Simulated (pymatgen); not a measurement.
# LiMoN₂: X-ray and neutron lines compared

LiMoN₂, trigonal, space group R3m (No. 160), a = 2.891 Å and c = 15.897 Å (computed by DFT). Both patterns were computed from this one structure by kinematic theory, for X-rays of 0.1173 Å and neutrons of 1.494 Å (nuclear scattering alone). The axis Q = 4π sin θ/λ doesn’t depend on the wavelength, so lines of the same planes stand at the same place.

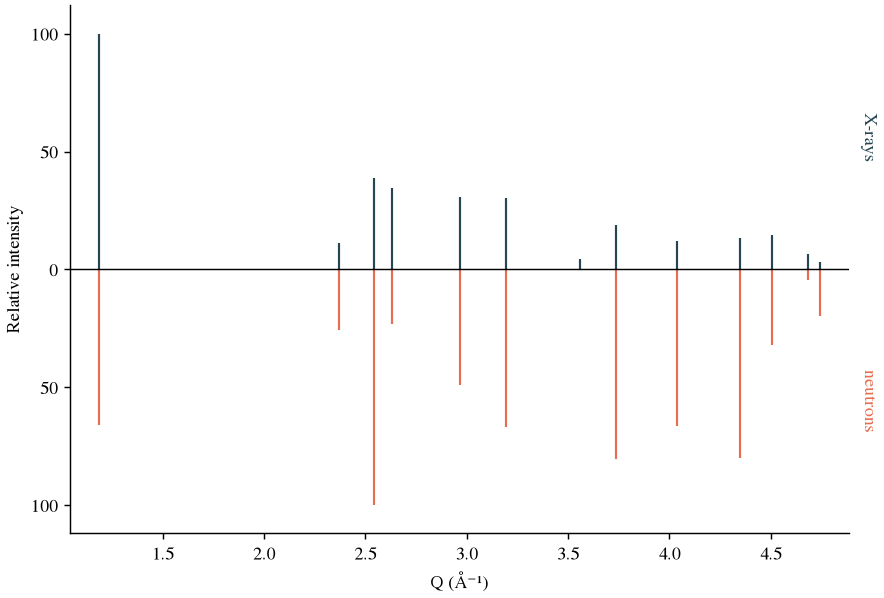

In the range that both cover, (003) (d = 5.299 Å) is the strongest line with X-rays and (101) (d = 2.474 Å) with neutrons. (110) goes from 13 % with X-rays to 80 % with neutrons. (003) goes from 100 % with X-rays to 66 % with neutrons. X-rays scatter from electrons, so Mo with 42 of them outweighs Li with 3, and the atoms' scattering falls off towards high Q. Neutrons scatter from nuclei, without such a fall-off, and with scattering lengths that have nothing to do with the number of electrons: 6.7 fm for Mo, 9.4 fm for N and −1.9 fm for Li. The negative sign of Li means a phase opposite to that of the other nuclei. The X-ray pattern was computed with B factors of 1.0 to 1.6 Å², the neutron pattern with the atoms at rest. Both patterns are scaled to their strongest line in the range shown; lines under about 0.5 % are missing. The run says nothing on whether this crystal structure is the stable one.

Measured cost of the runs behind these results (pymatgen, LiMoN2), all on 1 thread of Arm Neoverse N1, shared host:

| run | wall time |
| --- | --- |
| X-ray powder pattern | 2.1 s |
| neutron powder pattern | 2.1 s |
